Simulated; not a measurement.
# How the 3d states of Sc change at the (100) surface

A free-standing slab of Sc with (100) faces, 10 atomic layers thick. Calculated with the PBEsol functional (a plane-wave cutoff of 420 eV and 12 × 8 × 1 k-points). Curves are smoothed (Gaussian, σ = 0.15 eV).

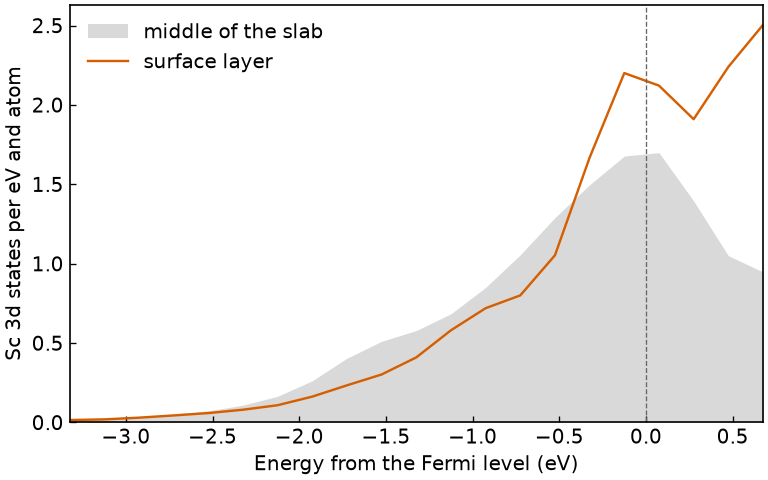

In the range drawn the filled Sc 3d states of a surface atom lie at −0.65 eV on average, those of an atom in the middle of the slab at −0.79 eV. At the Fermi level the surface atom has 2.2 Sc 3d states per eV, the inner one 1.7.

So thin a slab has no true bulk in its middle.

Cost of the run (SCF, states at listed k-points, fields at the nuclei and DOS, PBEsol, Sc, 10 atoms, k-mesh 12×8×1, cutoff 420 eV): 1.9 min of wall time on 4 threads of Intel Xeon at 2.50GHz (Skylake/Cascade Lake), shared host.
